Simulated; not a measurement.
# MgW2Br4O4: a trial structure relaxed, part 3 of 3

Where does MgW2Br4O4 go from the start given, structure listed in a database for this formula (P1, No. 1)?

DFT PBE, scalar-relativistic, plane waves, PAW.

### 4 Relaxing cell and atoms

File input.yaml:

```yaml
crystal:
  lattice:
    - [7.7904039159, 0.0, 0.0]
    - [0.0, 3.8218238114, 0.0]
    - [-0.0601867174, 0.0, 9.3630277169]
  atoms:
    - { symbol: Mg, position: [0.7145973329, 0.5, 0.8467525197] }
    - { symbol: W, position: [0.9745659381, 0.0, 0.0069121634], spin: 0.27 }
    - { symbol: W, position: [0.4567952701, 0.0, 0.0067216873], spin: 0.27 }
    - { symbol: Br, position: [0.9484112735, 0.0, 0.719970717] }
    - { symbol: Br, position: [0.9584998917, 0.0, 0.2688684979] }
    - { symbol: Br, position: [0.4787198828, 0.0, 0.7198863468] }
    - { symbol: Br, position: [0.4770031606, 0.0, 0.2686957798] }
    - { symbol: O, position: [0.9606246222, 0.5, 0.9975035565] }
    - { symbol: O, position: [0.7154911873, 0.0, 0.9759398126] }
    - { symbol: O, position: [0.4705370371, 0.5, 0.9972535757] }
    - { symbol: O, position: [0.2156633838, 0.0, 0.0057813533] }
basis:
  ecutwfc: 420
kpoints:
  mp_grid: { grid: [6, 10, 4] }
hamiltonian:
  xc: pbe
scf:
  occupations: { method: gaussian, width: 0.1 }
output:
  forces: true
  stress: true
  eigenvalues: true
  populations: true
magnetization:
  spin_polarized: true
relax:
  adjacent_minimum: "off"
  f_tol: 0.01
  max_steps: 80
  cell: { stress_tol: 0.05 }
```

The run is started by

```
dft run input.yaml --threads 1 --pin off --max-ram 2560MiB --backend cpu --events-out ev --progress --plain --runs-dir out
```

Log:

```text
Warning: RAYON_NUM_THREADS=1 ignored (pool sized by the plan → 1); use --threads N
Engine: dft, aarch64-unknown-linux-gnu
Pseudopotentials: kind: paw
Pseudopotential: Mg, paw, valence charge 10, recommended cutoff 420 eV (normal), Mg.paw
Pseudopotential: W, paw, valence charge 14, recommended cutoff 420 eV (normal), W.paw
Pseudopotential: Br, paw, valence charge 7, recommended cutoff 420 eV (normal), Br.paw
Pseudopotential: O, paw, valence charge 6, recommended cutoff 420 eV (normal), O.paw
Functional definition: PBE
  parameter kappa = 0.804
  parameter beta = 0.06672455060314922
  exchange = pbe_x(kappa = kappa, mu = beta*pi^2/3)
  correlation = pbe_c(beta = beta)
Crystal: 11 atoms, lattice volume = 278.771 Å³
Basis set: ecut = 420 eV, 5449 PW (Γ), exchange–correlation on 108×54×128 points (8 copies of the dense FFT grid, shifted against one another)
Bands: 57, of which v1, the nominal top of the filled ones, is band 45 counted from 1 (44 counted from 0)
Symmetry: 2 space group operations
Space group: Pm (ITA 6), of the structure as read, at distance tolerance 6.5e-5 Å
Magnetic group: BNS 6.18 (UNI 25), of the structure as read, at distance tolerance 6.5e-5 Å
k-points: 84 of 240 (time reversal used)
Non-local potential: Mg, projectors of the file, l = 0: 3, l = 1: 2, l = 2: 1
Non-local potential: W, projectors of the file, l = 0: 3, l = 1: 2, l = 2: 2, l = 3: 1
Non-local potential: Br, projectors of the file, l = 0: 2, l = 1: 2, l = 2: 2
Non-local potential: O, projectors of the file, l = 0: 2, l = 1: 2, l = 2: 1
PAW form: soft (Blöchl's): semilocal exchange-correlation on the pseudo side does not see the compensation charge
PAW one-centre angular grid: Mg, 110 points (default); XC on 64 Gauss nodes
PAW one-centre angular grid: W, 590 points (default); XC on 64 Gauss nodes
PAW one-centre angular grid: Br, 110 points (default); XC on 64 Gauss nodes
PAW one-centre angular grid: O, 110 points (default); XC on 64 Gauss nodes
Initial density: superposition of atomic densities (chi_scale 0.1, normalization cell, long waves kept (reshape's long-wave potential 0.60 eV rms))
Starting moments: Σ|m| = 0.54 μB on 2 of 11 sites
Initial wavefunctions: pseudopotential atomic-orbital guess
Functional: x = pbe(κ = 0.804, μ = 0.2195149727645171), c = pbe(β = 0.06672455060314922)
SCF iter   1: F=—  HF=-36104.496678 eV  |F-HF|=—  |Δ(HF+E_count)|=         —  Δρ=2.30e-2 (↑2.26e-2 ↓2.30e-2)  dr2=8.31e0  dr2_m=1.88e-2  M=0.744 μB ∫|m|=0.771 μB  β_m=0.30  ethr=3.10e-3  ⟨swp⟩=9.2  Hψ=46137  notcnv=0
Mixer restart at iter 1: flushing history
preconditioner: auto → none  [metal: Δε(μ)=0.000 eV  Ē_g=9.193 eV  σ=0.100 eV  W_gap=0.00  n_scr=52 (ndim 8)  ℏωp=16.9 eV  f_vac=0.221  D(μ)=12.13/eV (n_scr^D=110)  sad-step TF]
SCF iter   2: F=—  HF=-36103.554947 eV  |F-HF|=—  |Δ(HF+E_count)|=   9.42e-1  Δρ=1.49e-2 (↑1.45e-2 ↓1.49e-2)  dr2=4.25e0  dr2_m=1.66e-2  M=0.825 μB ∫|m|=0.856 μB  β_m=0.51  ethr=3.10e-3  ⟨swp⟩=2.0  Hψ=16632  notcnv=0  defer=666
SCF iter   3: F=—  HF=-36102.733914 eV  |F-HF|=—  |Δ(HF+E_count)|=   8.21e-1  Δρ=8.17e-3 (↑7.82e-3 ↓8.17e-3)  dr2=1.47e0  dr2_m=7.34e-3  M=1.066 μB ∫|m|=1.107 μB  β_m=0.43  ethr=3.10e-3  ⟨swp⟩=3.7  Hψ=19281  notcnv=0  defer=672
SCF iter   4: F=—  HF=-36102.521797 eV  |F-HF|=—  |Δ(HF+E_count)|=   2.12e-1  Δρ=5.20e-3 (↑5.20e-3 ↓4.84e-3)  dr2=3.90e-1  dr2_m=8.81e-3  M=1.108 μB ∫|m|=1.164 μB  β_m=0.38  ethr=1.64e-3  ⟨swp⟩=3.0  Hψ=17427  notcnv=0  defer=664
SCF iter   5: F=—  HF=-36102.479115 eV  |F-HF|=—  |Δ(HF+E_count)|=   4.27e-2  Δρ=2.48e-3 (↑2.48e-3 ↓2.43e-3)  dr2=3.71e-2  dr2_m=7.29e-3  M=1.215 μB ∫|m|=1.273 μB  β_m=0.42  ethr=4.34e-4  ⟨swp⟩=2.0  Hψ=15633  notcnv=0  defer=665
SCF iter   6: F=—  HF=-36102.539287 eV  |F-HF|=—  |Δ(HF+E_count)|=         —  Δρ=3.68e-3 (↑3.33e-3 ↓3.68e-3)  dr2=1.45e-2  dr2_m=2.75e-2  M=1.588 μB ∫|m|=1.708 μB  β_m=0.42  ethr=4.12e-5  ⟨swp⟩=2.0  Hψ=14812  notcnv=0  defer=661
SCF iter   7: F=—  HF=-36102.541392 eV  |F-HF|=—  |Δ(HF+E_count)|=   2.11e-3  Δρ=2.20e-3 (↑2.20e-3 ↓2.01e-3)  dr2=3.74e-3  dr2_m=1.04e-2  M=1.617 μB ∫|m|=1.772 μB  β_m=0.60  ethr=1.61e-5  ⟨swp⟩=2.1  Hψ=14866  notcnv=0  defer=661
SCF iter   8: F=—  HF=-36102.548574 eV  |F-HF|=—  |Δ(HF+E_count)|=   7.18e-3  Δρ=1.90e-3 (↑1.36e-3 ↓1.90e-3)  dr2=3.54e-2  dr2_m=2.21e-3  M=1.638 μB ∫|m|=1.821 μB  β_m=0.46  ethr=4.15e-6  ⟨swp⟩=3.0  Hψ=19773  notcnv=0  defer=661  recentre
SCF iter   9: F=—  HF=-36102.542879 eV  |F-HF|=—  |Δ(HF+E_count)|=   5.69e-3  Δρ=4.81e-4 (↑4.81e-4 ↓4.31e-4)  dr2=2.39e-4  dr2_m=4.93e-4  M=1.643 μB ∫|m|=1.845 μB  β_m=0.53  ethr=4.15e-6  ⟨swp⟩=2.8  Hψ=17600  notcnv=0  defer=658
SCF iter  10: F=—  HF=-36102.543119 eV  |F-HF|=—  |Δ(HF+E_count)|=   2.39e-4  Δρ=2.35e-4 (↑2.35e-4 ↓2.27e-4)  dr2=4.19e-4  dr2_m=5.19e-5  M=1.649 μB ∫|m|=1.866 μB  β_m=0.44  ethr=2.66e-7  ⟨swp⟩=3.0  Hψ=18416  notcnv=0  defer=657
SCF iter  11: F=—  HF=-36102.543069 eV  |F-HF|=—  |Δ(HF+E_count)|=   4.95e-5  Δρ=1.12e-4 (↑9.44e-5 ↓1.12e-4)  dr2=2.91e-5  dr2_m=2.34e-5  M=1.650 μB ∫|m|=1.869 μB  β_m=0.49  ethr=2.66e-7  ⟨swp⟩=2.0  Hψ=14980  notcnv=0  defer=657
SCF iter  12: F=—  HF=-36102.543180 eV  |F-HF|=—  |Δ(HF+E_count)|=   1.11e-4  Δρ=7.27e-5 (↑7.27e-5 ↓4.79e-5)  dr2=4.47e-5  dr2_m=4.52e-6  M=1.651 μB ∫|m|=1.874 μB  β_m=0.40  ethr=3.23e-8  ⟨swp⟩=3.0  Hψ=17473  notcnv=0  defer=657
SCF iter  13: F=—  HF=-36102.543177 eV  |F-HF|=—  |Δ(HF+E_count)|=   2.77e-6  Δρ=3.07e-5 (↑3.07e-5 ↓2.07e-5)  dr2=3.85e-6  dr2_m=1.10e-6  M=1.651 μB ∫|m|=1.876 μB  β_m=0.40  ethr=3.23e-8  ⟨swp⟩=2.0  Hψ=13717  notcnv=0  defer=657
SCF iter  14: F=—  HF=-36102.543178 eV  |F-HF|=—  |Δ(HF+E_count)|=   1.66e-7  Δρ=1.84e-5 (↑1.27e-5 ↓1.84e-5)  dr2=1.43e-6  dr2_m=4.14e-7  M=1.651 μB ∫|m|=1.876 μB  β_m=0.36  ethr=4.27e-9  ⟨swp⟩=2.1  Hψ=14825  notcnv=0  defer=657
SCF iter  15: F=—  HF=-36102.543177 eV  |F-HF|=—  |Δ(HF+E_count)|=   5.09e-8  Δρ=7.39e-6 (↑7.39e-6 ↓5.87e-6)  dr2=1.08e-7  dr2_m=7.35e-8  M=1.651 μB ∫|m|=1.876 μB  β_m=0.42  ethr=1.59e-9  ⟨swp⟩=2.1  Hψ=14267  notcnv=0  defer=657
SCF iter  16: F=—  HF=-36102.543178 eV  |F-HF|=—  |Δ(HF+E_count)|=   6.90e-8  Δρ=4.68e-6 (↑2.61e-6 ↓4.68e-6)  dr2=9.04e-8  dr2_m=1.84e-8  M=1.651 μB ∫|m|=1.876 μB  β_m=0.39  ethr=1.20e-10  ⟨swp⟩=3.0  Hψ=16148  notcnv=0  defer=657
SCF iter  17: F=—  HF=-36102.543178 eV  |F-HF|=—  |Δ(HF+E_count)|=   1.12e-8  Δρ=1.65e-6 (↑1.61e-6 ↓1.65e-6)  dr2=1.03e-8  dr2_m=4.03e-9  M=1.651 μB ∫|m|=1.876 μB  β_m=0.42  ethr=1.00e-10  ⟨swp⟩=2.0  Hψ=14111  notcnv=0  defer=657
SCF iter  18: F=—  HF=-36102.543178 eV  |F-HF|=—  |Δ(HF+E_count)|=   7.91e-9  Δρ=8.60e-7 (↑6.77e-7 ↓8.60e-7)  dr2=2.32e-9  dr2_m=9.27e-10  M=1.651 μB ∫|m|=1.876 μB  β_m=0.43  ethr=1.14e-11  ⟨swp⟩=12.9  Hψ=40844  notcnv=0
SCF iter  19: F=-36102.543178 eV  HF=-36102.543178 eV  |F-HF|=1.43e-9  |Δ(HF+E_count)|=  8.51e-10  Δρ=4.65e-7 (↑4.65e-7 ↓3.86e-7)  dr2=1.91e-9  dr2_m=2.27e-10  M=1.651 μB ∫|m|=1.876 μB  ethr=2.58e-12  ⟨swp⟩=2.7  Hψ=18066  notcnv=0
SCF 1 converged in 19 iterations: F = -36102.543178 eV  dr2 = 1.91e-9
relax step   1: F+E_penalty+E_count = -36102.54317757 eV  Δ(F+E_penalty+E_count) = +0.000e0 eV  max|allowed force component| = 2.260e-1 eV/Å  Δτ_max = 0.0000 Å  P = -0.032 GPa  Ω = 278.771 Å³  (19 SCF iters, dr2 threshold 1.00e-7 eV, accepted)
[... from here on, the SCF cycles and remarks between the steps are left out ...]
relax step   2: F+E_penalty+E_count = -36102.55126782 eV  Δ(F+E_penalty+E_count) = -8.090e-3 eV  max|allowed force component| = 1.181e-1 eV/Å  Δτ_max = 0.0215 Å  P = +0.035 GPa  Ω = 278.628 Å³  energy of the carried Pulay correction = +1.611e-4 eV  (9 SCF iters, dr2 threshold 1.10e-6 eV, accepted)
relax step   3: F+E_penalty+E_count = -36102.55801202 eV  Δ(F+E_penalty+E_count) = -6.744e-3 eV  max|allowed force component| = 1.231e-1 eV/Å  Δτ_max = 0.0236 Å  P = +0.058 GPa  Ω = 278.588 Å³  energy of the carried Pulay correction = +2.056e-4 eV  (10 SCF iters, dr2 threshold 8.71e-7 eV, accepted)
relax step   4: F+E_penalty+E_count = -36102.56015931 eV  Δ(F+E_penalty+E_count) = -2.147e-3 eV  max|allowed force component| = 1.079e-1 eV/Å  Δτ_max = 0.0208 Å  P = +0.284 GPa  Ω = 276.724 Å³  energy of the carried Pulay correction = +2.317e-3 eV  (9 SCF iters, dr2 threshold 9.47e-7 eV, accepted)
relax step   5: F+E_penalty+E_count = -36102.56173610 eV  Δ(F+E_penalty+E_count) = -1.577e-3 eV  max|allowed force component| = 2.837e-2 eV/Å  Δτ_max = 0.0133 Å  P = -0.025 GPa  Ω = 278.079 Å³  energy of the carried Pulay correction = +7.804e-4 eV  (10 SCF iters, dr2 threshold 7.27e-7 eV, accepted)
relax step   6: F+E_penalty+E_count = -36102.56178742 eV  Δ(F+E_penalty+E_count) = -5.131e-5 eV  max|allowed force component| = 9.378e-3 eV/Å  Δτ_max = 0.0089 Å  P = +0.015 GPa  Ω = 278.185 Å³  energy of the carried Pulay correction = +6.611e-4 eV  (9 SCF iters, dr2 threshold 5.03e-8 eV, accepted)
relax step   7: F+E_penalty+E_count = -36102.56116690 eV  Δ(F+E_penalty+E_count) = +6.205e-4 eV  max|allowed force component| = 9.397e-3 eV/Å  Δτ_max = 0.0000 Å  P = +0.011 GPa  Ω = 278.185 Å³  stress off target by 1.75e-2 GPa  SCF on the basis re-selected at this cell (its energy is not comparable with the rows above)  (7 SCF iters)
basis re-selected at this cell: Δ(F+E_penalty+E_count) = +6.205e-4 eV, ΔP = -0.004 GPa vs the last step (what re-selecting the basis moved, of the pressure what is left beyond the Pulay correction that the steps carried, after the strain that the cell walked since its last selection, with what the two solves' SCF thresholds leave and, on support functions, any second-order correction that the steps lacked; it is no measure of the basis error at this ecutwfc). This SCF's stress stands 1.75e-2 GPa from its target on what of the cell is left free (relax.cell.stress_tol is 5.00e-2 GPa) and its largest allowed force component is 9.40e-3 eV/Å (relax.f_tol is 1.00e-2 eV/Å): within both
an SCF from antiferromagnetic starting moments (0.00, -2.00, 2.00, 0.00, 0.00, 0.00, 0.00, 0.00, 0.00, 0.00, 0.00 Bohr magnetons, atom by atom) was not made, so that it is not known whether that order lies lower: the deck asks for what bars it, or types moments that do (magnetization.spin_polarized, in the input reference, names some of the keys), or the run goes by scf.lower_state_search: light, the default, which as a rule tries one only behind a close that has lost an order of both signs, or on which an open d or half-filled 4f shell of a PAW file has lost a moment that was set nearer to Hund's than to what is left; or, under a Hubbard U, one that names an f shell that the input leaves bare beside given moments, or a larger moment for a shell of low spin that is given one. standard, with a start from the atoms, tries one behind each close (in a relaxation, ahead of its steps or at their end). To set out from that order, type those moments (crystal.atoms[].spin; where shells were raised to Hund's moment, beside crystal.symmetry.detect: false) under scf.lower_state_search: light. The bands of the close that named these starting moments, or of the one ahead of a search that led to it (under cold or Methfessel-Paxton smearing those of the Gaussian ahead of it) read a cost of +70.99 meV for the turn to them, carried on from a small turn (+70.99 by the pairs of d shells alone)
SCF converged after 7 iterations
Magnetization: 1.6499 μB (45.8250 up, 44.1750 down)
Absolute magnetization: 1.8431 μB (∫|ρ↑−ρ↓|, with the PAW one-centre terms)
Spin contamination: 0.0081 ħ² per cell (⟨S²⟩ above its minimum at these occupations)
Per-site moments (μB) at R_I (Å): [(0.00018620185409495743, 0.9397967989344952), (0.29244745894034363, 0.776136947448369), (0.2926701831058748, 0.7761683661996986), (0.020816459570223194, 1.1065696837672612), (0.09787875549678408, 1.0116197654560841), (0.020836562631055138, 1.1064889357511218), (0.09785535302735753, 1.0116747002702577), (-0.011006098829314245, 0.7949631635427071), (0.023276506748553326, 0.829704519396702), (-0.01101450186031726, 0.7949612723415724), (-0.03532635054433375, 0.776136947448369)]
Free energy (F): -36102.561167 eV
Harris-Foulkes:  -36102.561167 eV  (|F-HF|=5.24e-10)
Internal energy: -36102.546332 eV  (E = F + TS)
E sigma→0 (E₀):  -36102.553749 eV
Entropy (-TS):   -0.014835 eV (-1.349 meV/atom)
Fermi energy:    4.272189 eV
--- Per-component energies (eV) ---
  E_band       = -1318.202973
  E_kinetic    = 2202.106197
  E_local      = -14364.155274  (includes V_loc(G=0)·N_el)
  E_nonlocal   = 567.004708
  E_hartree    = 6020.965231
  E_xc         = -1909.606334
  E_vxc        = -1297.138225  (∫ρ·V_xc dr)
  E_paw        = -27036.498565  (= ΣΔE_a)
  E_vpaw       = -467.960290  (= ΣTr[D̂ρ^β])
  E_aug_tail   = 0.009652  (compensation charges beyond the density's cutoff)
  E_ewald      = -1582.371947
  E_smearing   = -0.014835  (= −TS)
  E_closure    = 0.000000  (closes the sum)
  Σ components = -36102.561167   (vs F -36102.561167, Δ=0.00e0)
--- Forces (eV/Å), atoms counted from 1 ---
  atom   1  Mg     0.00015735     0.00000000    -0.00706197
  atom   2  W      0.00147083     0.00000000    -0.00630806
  atom   3  W     -0.00158442     0.00000000    -0.00631655
  atom   4  Br     0.00018840     0.00000000    -0.00068392
  atom   5  Br    -0.00059005     0.00000000     0.00234170
  atom   6  Br    -0.00028229     0.00000000    -0.00073708
  atom   7  Br     0.00065053     0.00000000     0.00207184
  atom   8  O      0.00231697     0.00000000    -0.00096573
  atom   9  O     -0.00072993     0.00000000     0.00907528
  atom  10  O     -0.00233905     0.00000000    -0.00080293
  atom  11  O      0.00078780     0.00000000     0.00939792
  max |Σ_I F_I| component: 4.61e-5 eV/Å
--- Stress (GPa, compression-positive) ---
        0.001136       0.000000      -0.000388
        0.000000       0.017465       0.000000
       -0.000388       0.000000       0.015440
  P = ⅓ Tr σ = 0.0113 GPa (0.113 kbar)
--- Band table (eV; the first three rows and the last of 168) ---
  k-point 0 ↑: bands = ["-72.7342", "-71.8218", "-71.8215", "-39.4980", "-39.4940", "-39.4730", "-36.2190", "-36.1797", "-36.1765", "-36.1526", "-36.0291", "-36.0213", "-16.3674", "-16.0998", "-15.6857", "-14.6974", "-11.2259", "-11.0264", "-10.7817", "-10.6365", "-4.6066", "-2.4175", "-2.0688", "-1.5783", "-1.5427", "-0.9442", "-0.9094", "-0.9087", "-0.8638", "-0.7236", "-0.5185", "-0.0851", "0.3939", "0.4253", "0.5418", "1.2997", "1.3438", "1.3837", "1.4836", "1.5645", "1.6365", "2.0129", "2.0599", "2.2014", "3.1818", "4.0428", "4.0540", "4.1462", "5.8330", "6.0710", "6.2613", "6.6619", "6.9136", "7.8366", "9.2155", "9.3149", "9.6815"]
[... 3 lines left out ...]
--- Relaxed structure (6 steps of the walk, 6 accepted, 1 SCFs on fresh bases) ---
  F+E_penalty+E_count = -36102.56116690 eV   max|allowed force component| = 9.397e-3 eV/Å   (the final SCF, on the basis selected at the relaxed cell)
  cell:  # Å, volume = 278.1850 Å³
    - [7.763077688986608, -6.039865238641513e-20, -0.0002720113483811379]
    - [-2.963042871188604e-20, 3.8410790735091775, -3.0619483419545188e-18]
    - [-0.06030252319224115, -7.500953798468145e-18, 9.329246424168295]
  atoms:
    - { symbol: Mg, position: [0.7145141784607218, 0.5, 0.8517690260817621] }
    - { symbol: W, position: [0.9733624501134273, -4.998245218872451e-19, 0.005993340762328069] }
    - { symbol: W, position: [0.4580712587939603, -4.056216269219241e-19, 0.005976036943074822] }
    - { symbol: Br, position: [0.9461206966623783, -4.1910161507711813e-19, 0.7192002865097877] }
    - { symbol: Br, position: [0.9639189524111854, -9.557715131415213e-20, 0.26869279933695217] }
    - { symbol: Br, position: [0.480809446409623, -3.71963039746052e-19, 0.7192025707019295] }
    - { symbol: Br, position: [0.4716304565572215, -3.465643223610055e-21, 0.26868940894121157] }
    - { symbol: O, position: [0.9583710779924315, 0.5, 0.9941605349137702] }
    - { symbol: O, position: [0.7155443034318916, 3.91872779200952e-18, 0.9831435724166999] }
    - { symbol: O, position: [0.47287524679099346, 0.5, 0.9941495405984161] }
    - { symbol: O, position: [0.21569091247616518, -1.3449781705354745e-18, 0.003308892794067974] }
--- Löwdin populations: 11 sites ---
  site symbol       q [e]    m [muB]
     0     Mg      8.4747     0.0028
     1      W     12.6499     0.6618
     2      W     12.6500     0.6622
     3     Br      7.3871     0.0269
     4     Br      7.1446     0.1492
     5     Br      7.3870     0.0269
     6     Br      7.1450     0.1492
     7      O      6.6680    -0.0161
     8      O      6.8477     0.0281
     9      O      6.6679    -0.0161
    10      O      6.5137    -0.0489
  spilling = 0.005161 (of n_electrons = 90.000000)
```

Run time: 52 min. Hardware: 1 thread of Arm Neoverse V1, shared host; peak memory 1.9 GiB.

Step by step:

| step | energy from step 1 (eV/cell) | largest force component (eV/Å) | pressure (GPa) | volume (Å³) |
| --- | --- | --- | --- | --- |
| 1 | 0.0000 | 0.2260 | -0.03 | 278.77 |
| 2 | -0.0081 | 0.1181 | 0.03 | 278.63 |
| 3 | -0.0148 | 0.1231 | 0.06 | 278.59 |
| 4 | -0.0170 | 0.1079 | 0.28 | 276.72 |
| 5 | -0.0186 | 0.0284 | -0.03 | 278.08 |
| 6 | -0.0186 | 0.0094 | 0.01 | 278.18 |
| 7 | -0.0180 | 0.0094 | 0.01 | 278.18 |

Step 1 is the start. Step 7 repeats the geometry before it on a plane-wave basis chosen anew for that cell, so its energy need not be comparable with the rows above.

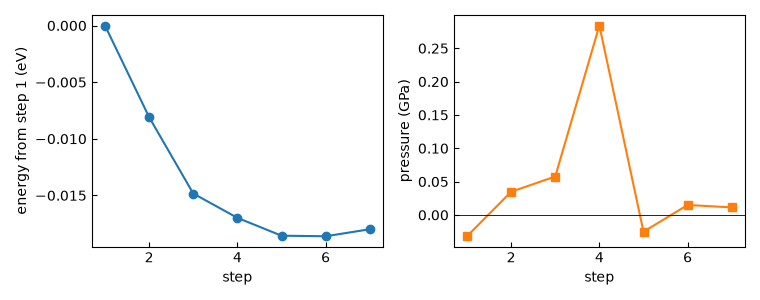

Energy and pressure along the relaxation.

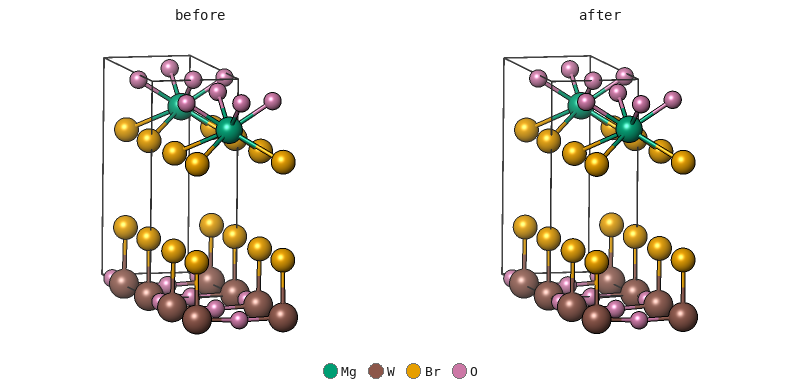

The structure before (left) and after (right) the relaxation, drawn at the same scale. The change is too small to see at this scale.

|  | before | after | change |
| --- | --- | --- | --- |
| a (Å) | 7.790 | 7.763 | -0.4 % |
| b (Å) | 3.822 | 3.841 | +0.5 % |
| c (Å) | 9.363 | 9.329 | -0.4 % |
| volume (Å³/atom) | 25.34 | 25.29 | -0.2 % |
| shortest distance (Å) | 1.878 | 1.882 | +0.2 % |
| space group (0.01 Å) | Pm | Pm | same |

Forces and stress were held to the start's 2 operations: a distortion of lower symmetry was not tested.

By site:

| atom | moment in the atom's sphere (μB) | Löwdin electrons |
| --- | --- | --- |
| Mg1 | 0.00 | 8.47 |
| W2 | 0.29 | 12.65 |
| W3 | 0.29 | 12.65 |
| Br4 | 0.02 | 7.39 |
| Br5 | 0.10 | 7.14 |
| Br6 | 0.02 | 7.39 |
| Br7 | 0.10 | 7.14 |
| O8 | -0.01 | 6.67 |
| O9 | 0.02 | 6.85 |
| O10 | -0.01 | 6.67 |
| O11 | -0.04 | 6.51 |

The Löwdin counts miss 0.46 of the 90 electrons, which the atomic orbitals do not span, so they are no charges.

### 5 Results

This closing draws on all 3 parts. Changes of volume or cell count from the first structure of part 1.

Formation energies count from the elements, computed with the same settings in runs not shown here.

```
                          quantity                                                                      value
                              cell  a = 7.763 Å, b = 3.841 Å, c = 9.329 Å, α = 90.00°, β = 90.37°, γ = 90.00°
                       space group                                                                 Pm (No. 6)
                            volume                                                              25.29 Å³/atom
                   gap on the mesh                                                               none (metal)
formation energy from the elements                                                             -1.500 eV/atom
                    largest moment                                                                    0.29 μB
```

What this shows: The structure ended in another space group than at the start: P1 to Pm. With -1.50 eV/atom it lies under the elements, which doesn't yet make it stable against other compounds of them. Spin-orbit coupling is left out for W. Where a structure here is layered, its layers are held mostly by dispersion, which this level lacks, so their spacing and the stiffness across them are unreliable there.
